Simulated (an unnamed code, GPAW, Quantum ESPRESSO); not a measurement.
# Angle-resolved view of bilayer T-TaS2, part 5 of 9

Wanted: the bands by layer, the work function or ionisation potential, and valence spectra of bilayer T-TaS2. The plain 1×1 cell leaves out the charge-density wave that the real sheet forms.

unnamed code, Quantum ESPRESSO 7.5 and GPAW 26.7.0; DFT, PBE, plane-wave PAW, default files, scalar-relativistic (the session's first sound run).

So far, work function, upper face (eV): step 3 (relaxation, PBE) 5.07; step 4 (layer-resolved bands, DOS and potential, PBE) 5.12; step 5 (with spin–orbit coupling, PBE spin-orbit) 5.12; step 7 (Quantum ESPRESSO: planar potential) 5.11.

### Step 8. Projected DOS and spectra

Level of this step: DFT, PBE, plane waves, ultrasoft GBRV pseudopotentials, scalar-relativistic (Quantum ESPRESSO).

projwfc.x splits the states by atom and shell, which the spectra need, since each shell has its own cross section.

Input file projwfc.in:

```
&projwfc
  prefix = 'pes'
  outdir = './tmp'
  filpdos = 'pes'
  ngauss = 0
  degauss = 0.00882
  DeltaE = 0.05
  Emin = -27.32
  Emax = 14.68
/
```

The run is started by

```console
$ OMP_NUM_THREADS=1 mpirun -n 4 projwfc.x -in projwfc.in > projwfc.out
```

The program printed:

```text
[banner, memory and clock lines left out]
Program PROJWFC v.7.5 starts

          URL

     ./tmp/pes.save/

     IMPORTANT: XC functional enforced from input :
     Exchange-correlation= PBE
                           (   1   4   3   4   0   0   0)
     Any further DFT definition will be discarded
     Please, verify this is what you really want

     negative rho (up, down):  1.888E-01 0.000E+00

     Gaussian broadening (read from input): ngauss,degauss=   0    0.008820

     Calling projwave ....
     one sub-group per band group will be used

     linear algebra parallelized on   4 procs

  Problem Sizes
  natomwfc =           42
  nx       =           21
  nbnd     =           33
  nkstot   =           19
  npwx     =         1718
  nkb      =          122

     Atomic states used for projection
     (read from pseudopotential files):

     state #   1: atom   1 (S  ), wfc  1 (l=0 m= 1)
     state #   2: atom   1 (S  ), wfc  2 (l=1 m= 1)
     state #   3: atom   1 (S  ), wfc  2 (l=1 m= 2)
     state #   4: atom   1 (S  ), wfc  2 (l=1 m= 3)
     state #   5: atom   2 (Ta ), wfc  1 (l=0 m= 1)
     state #   6: atom   2 (Ta ), wfc  2 (l=1 m= 1)
     state #   7: atom   2 (Ta ), wfc  2 (l=1 m= 2)
     state #   8: atom   2 (Ta ), wfc  2 (l=1 m= 3)
     state #   9: atom   2 (Ta ), wfc  3 (l=2 m= 1)
     state #  10: atom   2 (Ta ), wfc  3 (l=2 m= 2)
     state #  11: atom   2 (Ta ), wfc  3 (l=2 m= 3)
     state #  12: atom   2 (Ta ), wfc  3 (l=2 m= 4)
     state #  13: atom   2 (Ta ), wfc  3 (l=2 m= 5)
     state #  14: atom   2 (Ta ), wfc  4 (l=0 m= 1)
     state #  15: atom   2 (Ta ), wfc  5 (l=1 m= 1)
     state #  16: atom   2 (Ta ), wfc  5 (l=1 m= 2)
     state #  17: atom   2 (Ta ), wfc  5 (l=1 m= 3)
     state #  18: atom   3 (S  ), wfc  1 (l=0 m= 1)
     state #  19: atom   3 (S  ), wfc  2 (l=1 m= 1)
     state #  20: atom   3 (S  ), wfc  2 (l=1 m= 2)
     state #  21: atom   3 (S  ), wfc  2 (l=1 m= 3)
     state #  22: atom   4 (S  ), wfc  1 (l=0 m= 1)
     state #  23: atom   4 (S  ), wfc  2 (l=1 m= 1)
     state #  24: atom   4 (S  ), wfc  2 (l=1 m= 2)
     state #  25: atom   4 (S  ), wfc  2 (l=1 m= 3)
     state #  26: atom   5 (Ta ), wfc  1 (l=0 m= 1)
     state #  27: atom   5 (Ta ), wfc  2 (l=1 m= 1)
     state #  28: atom   5 (Ta ), wfc  2 (l=1 m= 2)
     state #  29: atom   5 (Ta ), wfc  2 (l=1 m= 3)
     state #  30: atom   5 (Ta ), wfc  3 (l=2 m= 1)
     state #  31: atom   5 (Ta ), wfc  3 (l=2 m= 2)
     state #  32: atom   5 (Ta ), wfc  3 (l=2 m= 3)
     state #  33: atom   5 (Ta ), wfc  3 (l=2 m= 4)
     state #  34: atom   5 (Ta ), wfc  3 (l=2 m= 5)
     state #  35: atom   5 (Ta ), wfc  4 (l=0 m= 1)
     state #  36: atom   5 (Ta ), wfc  5 (l=1 m= 1)
     state #  37: atom   5 (Ta ), wfc  5 (l=1 m= 2)
     state #  38: atom   5 (Ta ), wfc  5 (l=1 m= 3)
     state #  39: atom   6 (S  ), wfc  1 (l=0 m= 1)
     state #  40: atom   6 (S  ), wfc  2 (l=1 m= 1)
     state #  41: atom   6 (S  ), wfc  2 (l=1 m= 2)
     state #  42: atom   6 (S  ), wfc  2 (l=1 m= 3)

 k =   0.0000000000  0.0000000000  0.0000000000
==== e(   1) =   -66.19032 eV ====
     psi = 0.487*[#   5]+0.487*[#  26]+0.004*[#  19]+0.004*[#  23]+0.003*[#   2]
          +0.003*[#  40]+0.003*[#  14]+0.003*[#  35]+0.002*[#   9]+0.002*[#  30]

    |psi|^2 = 1.000
==== e(   2) =   -66.19032 eV ====
     psi = 0.487*[#   5]+0.487*[#  26]+0.003*[#   2]+0.003*[#  14]+0.003*[#  35]
          +0.003*[#  40]+0.003*[#  19]+0.003*[#  23]+0.001*[#   9]+0.001*[#  30]

    |psi|^2 = 1.000
==== e(   3) =   -32.61644 eV ====
     psi = 0.489*[#   6]+0.489*[#  27]+0.004*[#  15]+0.004*[#  36]+0.002*[#  18]
          +0.002*[#  22]+0.002*[#   1]+0.002*[#  39]+0.001*[#   2]+0.002*[#  19]
          +0.002*[#  23]+0.001*[#  40]
    |psi|^2 = 1.000
==== e(   4) =   -32.61627 eV ====
     psi = 0.489*[#   6]+0.489*[#  27]+0.004*[#  15]+0.004*[#  36]+0.002*[#   1]
          +0.002*[#  18]+0.002*[#  22]+0.002*[#  39]+0.001*[#   2]+0.001*[#  40]
          +0.001*[#  19]+0.001*[#  23]
    |psi|^2 = 1.000
==== e(   5) =   -32.59242 eV ====
     psi = 0.245*[#   7]+0.245*[#   8]+0.245*[#  28]+0.245*[#  29]+0.005*[#  16]
          +0.005*[#  17]+0.005*[#  37]+0.005*[#  38]
    |psi|^2 = 1.000
==== e(   6) =   -32.59242 eV ====
     psi = 0.245*[#   7]+0.245*[#   8]+0.245*[#  28]+0.245*[#  29]+0.005*[#  16]
          +0.005*[#  17]+0.005*[#  37]+0.005*[#  38]
    |psi|^2 = 1.000
==== e(   7) =   -32.59236 eV ====
     psi = 0.245*[#   7]+0.245*[#   8]+0.245*[#  28]+0.245*[#  29]+0.004*[#  16]
          +0.004*[#  17]+0.004*[#  37]+0.004*[#  38]
    |psi|^2 = 1.000
==== e(   8) =   -32.59236 eV ====
     psi = 0.245*[#   7]+0.245*[#   8]+0.245*[#  28]+0.245*[#  29]+0.004*[#  16]
          +0.004*[#  17]+0.004*[#  37]+0.004*[#  38]
    |psi|^2 = 1.000
==== e(   9) =   -12.24599 eV ====
     psi = 0.198*[#  14]+0.198*[#  35]+0.178*[#  18]+0.178*[#  22]+0.103*[#   1]
          +0.103*[#  39]+0.011*[#  15]+0.011*[#  36]+0.005*[#   5]+0.005*[#  26]
          +0.003*[#   2]+0.003*[#  40]
    |psi|^2 = 0.999
==== e(  10) =   -11.98377 eV ====
     psi = 0.194*[#  14]+0.194*[#  35]+0.152*[#   1]+0.152*[#  39]+0.127*[#  18]
          +0.127*[#  22]+0.011*[#  19]+0.011*[#  23]+0.006*[#   5]+0.006*[#  26]
          +0.005*[#   2]+0.005*[#  40]+0.004*[#  15]+0.004*[#  36]
    |psi|^2 = 0.999
==== e(  11) =   -10.79819 eV ====
     psi = 0.194*[#   1]+0.194*[#  39]+0.191*[#  15]+0.191*[#  36]+0.099*[#  18]
          +0.099*[#  22]+0.008*[#   6]+0.008*[#  27]+0.006*[#  14]+0.006*[#  35]
          +0.002*[#   2]+0.002*[#  40]
    |psi|^2 = 0.999
==== e(  12) =   -10.42673 eV ====
     psi = 0.184*[#  18]+0.184*[#  22]+0.161*[#  15]+0.161*[#  36]+0.141*[#   1]
          +0.141*[#  39]+0.008*[#   6]+0.008*[#  27]+0.003*[#  19]+0.003*[#  23]
          +0.001*[#  14]+0.001*[#  35]
    |psi|^2 = 0.999
==== e(  13) =    -4.05943 eV ====
     psi = 0.203*[#  19]+0.203*[#  23]+0.135*[#   9]+0.135*[#  30]+0.090*[#   2]
          +0.090*[#  40]+0.031*[#   1]+0.031*[#  39]+0.021*[#  14]+0.021*[#  35]
          +0.010*[#  18]+0.010*[#  22]+0.007*[#   5]+0.007*[#  26]
    |psi|^2 = 0.994
==== e(  14) =    -3.20622 eV ====
     psi = 0.166*[#   9]+0.166*[#  30]+0.164*[#   2]+0.164*[#  40]+0.071*[#  19]
          +0.071*[#  23]+0.042*[#  18]+0.042*[#  22]+0.023*[#   1]+0.023*[#  39]
          +0.020*[#  14]+0.020*[#  35]+0.006*[#   5]+0.006*[#  26]+0.002*[#  15]
          +0.002*[#  36]
    |psi|^2 = 0.991
==== e(  15) =    -1.15710 eV ====
     psi = 0.104*[#  12]+0.104*[#  13]+0.104*[#  33]+0.104*[#  34]+0.061*[#  20]
          +0.061*[#  21]+0.061*[#  24]+0.061*[#  25]+0.052*[#   3]+0.052*[#   4]
          +0.052*[#  41]+0.052*[#  42]+0.031*[#  10]+0.031*[#  11]+0.031*[#  31]
[...]
+0.003*[#  37]+0.003*[#  38]
[...]
+0.003*[#  37]+0.003*[#  38]
[...]
+0.004*[#  37]+0.004*[#  38]
[...]
+0.004*[#  37]+0.004*[#  38]
[...]
+0.002*[#  25]
[...]
+0.002*[#  25]
[...]
+0.003*[#  42]
[...]
+0.003*[#  42]
[...]
+0.006*[#   1]+0.006*[#  39]+0.003*[#  15]+0.003*[#  36]
[...]
+0.053*[#  34]
[...]
+0.053*[#  34]
[...]
+0.052*[#  34]
[...]
k =   0.0000000000  0.0962250449  0.0000000000
[...]
+0.001*[#   9]+0.001*[#  30]
[...]
+0.001*[#   9]+0.001*[#  30]
[...]
+0.001*[#   1]+0.001*[#  19]+0.001*[#  23]+0.001*[#  39]
[...]
+0.001*[#   1]+0.001*[#  39]+0.001*[#  19]+0.001*[#  23]
[...]
+0.001*[#  14]+0.001*[#  35]
[...]
+0.001*[#  14]+0.001*[#  35]
[...]
+0.004*[#  17]+0.004*[#  37]+0.004*[#  38]
[...]
+0.004*[#  17]+0.004*[#  37]+0.004*[#  38]
[...]
+0.003*[#  40]
[...]
+0.005*[#  40]+0.004*[#  15]+0.004*[#  36]
[...]
+0.002*[#  40]
[...]
+0.001*[#  35]
[...]
+0.001*[#  36]
[...]
+0.007*[#   2]+0.007*[#  40]+0.003*[#   9]+0.003*[#  30]
[...]
+0.002*[#  11]+0.002*[#  31]+0.002*[#  32]
[...]
+0.002*[#  36]+0.002*[#  39]
[...]
+0.001*[#  37]+0.001*[#  38]
[...]
+0.004*[#  40]+0.003*[#   1]+0.003*[#  39]
[...]
+0.004*[#  36]+0.004*[#  14]+0.004*[#  35]
[...]
k =   0.0000000000  0.1924500897  0.0000000000
[...]
+0.003*[#  35]+0.001*[#  19]+0.001*[#  23]
[...]
+0.004*[#  17]+0.004*[#  37]+0.004*[#  38]
[...]
+0.004*[#  17]+0.004*[#  37]+0.004*[#  38]
[...]
+0.002*[#  18]+0.002*[#  22]+0.002*[#  39]+0.001*[#   2]
[...]
+0.002*[#  17]+0.002*[#  37]+0.002*[#  38]+0.002*[#  40]
[...]
+0.003*[#  34]+0.003*[#  19]+0.003*[#  23]
[...]
+0.002*[#   1]+0.002*[#  39]+0.002*[#  14]+0.002*[#  35]
[...]
+0.002*[#  38]+0.002*[#  39]+0.002*[#  14]+0.002*[#  35]
[...]
+0.009*[#  40]+0.004*[#  19]+0.004*[#  23]
[...]
+0.008*[#  12]+0.008*[#  13]+0.008*[#  33]+0.008*[#  34]
[...]
+0.002*[#  14]+0.002*[#  35]+0.001*[#   1]+0.001*[#  39]
[...]
+0.002*[#  16]+0.002*[#  17]+0.002*[#  37]+0.002*[#  38]
[...]
k =   0.0000000000  0.2886751346  0.0000000000
[...]
+0.004*[#  17]+0.004*[#  37]+0.004*[#  38]
[...]
+0.001*[#   3]+0.001*[#   4]+0.001*[#  41]+0.001*[#  42]
[...]
+0.004*[#   6]+0.004*[#  27]+0.002*[#   2]+0.002*[#  40]
[...]
k =   0.0000000000  0.3849001794  0.0000000000
[...]
k =   0.0000000000  0.4811252243  0.0000000000
[...]
k =   0.0000000000 -0.5773502691  0.0000000000
[...]
+0.003*[#   3]+0.003*[#   4]+0.003*[#  41]+0.003*[#  42]
[...]
+0.003*[#   5]+0.003*[#  26]
[...]
k =   0.0833333333  0.1443375673  0.0000000000
[...]
+0.001*[#  15]+0.001*[#  36]
[...]
+0.001*[#  15]+0.001*[#  36]
[...]
+0.002*[#  13]+0.002*[#  33]+
[... cut ...]
18]+0.008*[#  22]
[...]
+0.001*[#  39]
[...]
+0.001*[#  15]+0.001*[#  36]
[...]
+0.003*[#   1]+0.003*[#  39]
[...]
+0.004*[#  15]+0.004*[#  36]+0.002*[#   5]+0.002*[#  26]
[...]
+0.001*[#   5]+0.001*[#  26]
[...]
+0.010*[#  36]
[...]
k =   0.1666666667  0.3849001794  0.0000000000
[...]
+0.001*[#  42]
[...]
+0.001*[#  42]
[...]
+0.003*[#  17]+0.003*[#  37]+0.003*[#  38]
[...]
+0.003*[#  17]+0.003*[#  37]+0.003*[#  38]
[...]
+0.001*[#  15]+0.001*[#  36]
[...]
+0.001*[#   3]+0.001*[#   4]+0.001*[#  41]+0.001*[#  42]
[...]
+0.003*[#  14]+0.003*[#  35]+0.001*[#   6]+0.001*[#  27]
[...]
+0.002*[#  26]
[...]
+0.002*[#  26]
[...]
+0.001*[#  40]
[...]
+0.002*[#   8]+0.002*[#  28]+0.002*[#  29]
[...]
+0.003*[#  37]+0.003*[#  38]+0.002*[#  15]+0.002*[#  36]
[...]
+0.003*[#   1]+0.003*[#  18]+0.003*[#  22]+0.003*[#  39]
[...]
+0.001*[#   8]+0.001*[#  28]+0.001*[#  29]
[...]
+0.005*[#  15]+0.005*[#  36]+0.003*[#   1]+0.003*[#  39]
[...]
+0.004*[#  15]+0.004*[#  36]+0.003*[#  18]+0.003*[#  22]
[...]
+0.005*[#  22]+0.004*[#   6]+0.004*[#  27]
    |psi|^2 = 0.992
==== e(  24) =     0.30637 eV ====
     psi = 0.099*[#   2]+0.099*[#  40]+0.097*[#  19]+0.097*[#  23]+0.057*[#   3]
[...]
+0.002*[#  11]+0.002*[#  31]+0.002*[#  32]
    |psi|^2 = 0.992
==== e(  25) =     2.83471 eV ====
     psi = 0.127*[#   9]+0.127*[#  30]+0.079*[#  12]+0.079*[#  13]+0.079*[#  33]
[...]
+0.018*[#  24]+0.018*[#  25]
    |psi|^2 = 0.972
==== e(  26) =     3.11595 eV ====
     psi = 0.138*[#   9]+0.138*[#  30]+0.069*[#  12]+0.069*[#  13]+0.069*[#  33]
[...]
|psi|^2 = 0.976
==== e(  27) =     3.68001 eV ====
     psi = 0.109*[#  12]+0.109*[#  13]+0.109*[#  33]+0.109*[#  34]+0.060*[#   9]
[...]
|psi|^2 = 0.971
==== e(  28) =     4.05533 eV ====
     psi = 0.103*[#  12]+0.103*[#  13]+0.103*[#  33]+0.103*[#  34]+0.040*[#  19]
[...]
+0.001*[#  36]
    |psi|^2 = 0.975
==== e(  29) =     5.46477 eV ====
     psi = 0.135*[#  12]+0.135*[#  13]+0.135*[#  33]+0.135*[#  34]+0.130*[#   9]
[...]
+0.010*[#  25]+0.003*[#  19]+0.003*[#  23]+0.003*[#   2]+0.003*[#  40]
          +0.002*[#  10]+0.002*[#  11]+0.002*[#  16]+0.002*[#  17]+0.002*[#  31]
          +0.002*[#  32]+0.002*[#  37]+0.002*[#  38]
    |psi|^2 = 0.970
==== e(  30) =     5.47962 eV ====
     psi = 0.155*[#   9]+0.155*[#  30]+0.124*[#  12]+0.124*[#  13]+0.124*[#  33]
          +0.124*[#  34]+0.017*[#  14]+0.017*[#  35]+0.011*[#  20]+0.011*[#  21]
          +0.011*[#  24]+0.011*[#  25]+0.010*[#   3]+0.010*[#   4]+0.010*[#  41]
          +0.010*[#  42]+0.007*[#  10]+0.007*[#  11]+0.007*[#  31]+0.007*[#  32]
          +0.005*[#   2]+0.005*[#  40]+0.004*[#  19]+0.004*[#  23]+0.003*[#  16]
          +0.003*[#  17]+0.003*[#  37]+0.003*[#  38]
    |psi|^2 = 0.984
==== e(  31) =     6.11232 eV ====
     psi = 0.123*[#  10]+0.123*[#  11]+0.123*[#  31]+0.123*[#  32]+0.030*[#  20]
          +0.030*[#  21]+0.030*[#  24]+0.030*[#  25]+0.029*[#   3]+0.029*[#   4]
          +0.029*[#  41]+0.029*[#  42]+0.013*[#   9]+0.013*[#  30]+0.013*[#  18]
          +0.013*[#  22]+0.013*[#
```

This step gave:

```
share of occupied states in no projected shell : 0.0071 of the occupied states in the window
DOS at the Fermi level                         : 2.978 states/eV/cell
```

The DOS has structure finer than the step of the table below, so its rows give means over 1 eV, whole bins alone (the curve runs from -16.7 to 3.43 eV). Peaks (eV: height): total -13.1: 8.69, -5.3: 6.83, -3.9: 11.9, -2.5: 7.76; S 3p -5.3: 4.18, -3.9: 7.31, -2.5: 6.07, 1.0: 1.22; Ta 5d -3.9: 3.75, 1.6: 2.64, 2.3: 3.93, 2.8: 4.4; S 3s -13.1: 6.09; Ta 6p -13.1: 1.25, -5.3: 0.596, -3.9: 0.351.

Table of DOS by E, zero at the Fermi level; means over each step; values in states/eV/cell:

```
E (eV)   total     S 3p    Ta 5d    S 3s    Ta 6p   Ta 6s
   -16       0        0        0       0        0       0
   -15   0.302  0.00543   5.0e-4   0.164   0.0375  0.0946
   -14    1.51   0.0286   0.0553   0.866    0.343   0.217
   -13    6.10   0.0564    0.712    4.27    0.946   0.108
   -12  0.0867   5.5e-4  0.00263  0.0649   0.0183  2.2e-4
   -11       0        0        0       0        0       0
   -10       0        0        0       0        0       0
    -9       0        0        0       0        0       0
    -8       0        0        0       0        0       0
    -7   0.621    0.361    0.164  0.0155  0.00385  0.0722
    -6    2.93     1.74    0.705   0.120    0.100   0.238
    -5    4.88     3.00     1.14   0.172    0.388   0.135
    -4    7.31     4.44     2.28   0.242    0.217  0.0679
    -3    4.40     3.30    0.719   0.130    0.161  0.0544
    -2    3.50     2.84    0.457  0.0587    0.102  0.0164
    -1    1.19    0.522    0.601  0.0219   0.0136  0.0109
     0    2.62    0.692     1.79  0.0342   0.0241  0.0202
     1    2.85    0.896     1.82  0.0201   0.0257  0.0170
     2    3.50    0.711     2.59  0.0308   0.0482  0.0337
```

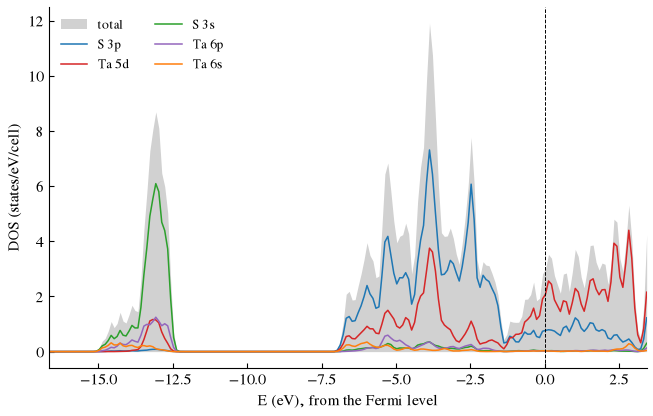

DOS against E.

This run's widths, added to any smearing of the DOS itself: Gaussian 0.35 eV, Lorentzian 0.2 eV. Table of intensity by binding energy, zero at the Fermi level; values in % of the maximum within 13 eV:

```
binding energy (eV)  21.2 eV  40.8 eV  400 eV  1486.7 eV  5950 eV
                  0     18.8     26.0    8.39       15.3     13.0
                  2     32.4     20.4    35.9       17.9     10.2
                  4     92.7     92.2    77.2       65.6     48.5
                  6     32.8     30.6    30.6       24.1     19.2
                  8    0.860    0.893   0.925      0.753    0.614
                 10    0.287    0.517   0.660      0.596    0.552
                 12        -     2.85    4.60       4.45     4.45
                 14        -     10.4    20.3       19.5     21.2
                 16        -    0.404   0.654      0.629    0.648
```

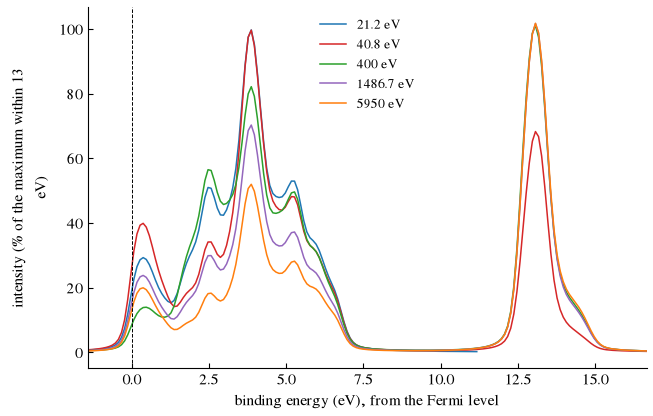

Intensity, plotted against binding energy.

Spectra as before, but with a recipe of its own (widths, and in some runs the light), which changes peak heights and what is resolved: Gaussian 0.35 eV, Lorentzian 0.2 eV plus 0 times the binding energy, linear light, analyser at 0°, emission 30° from the normal, Fermi edge at 300 K; some photon energies differ too.

[end of part 5 of 9]

[Logs are printed without paths, hosts, clocks, repeated set-up lines and the standing remarks that a program may print on its own settings, such as how far it seeks lower states.]

[Hosts, paths, dates, database ids (printed as entryN), source tags and the programs' standing remarks are cut or masked in the printed files.]

[Maps of the electrostatic potential energy from the unnamed code leave out the sawtooth potential of an applied field or a dipole correction, so their vacuum need not be flat; work functions include it.]
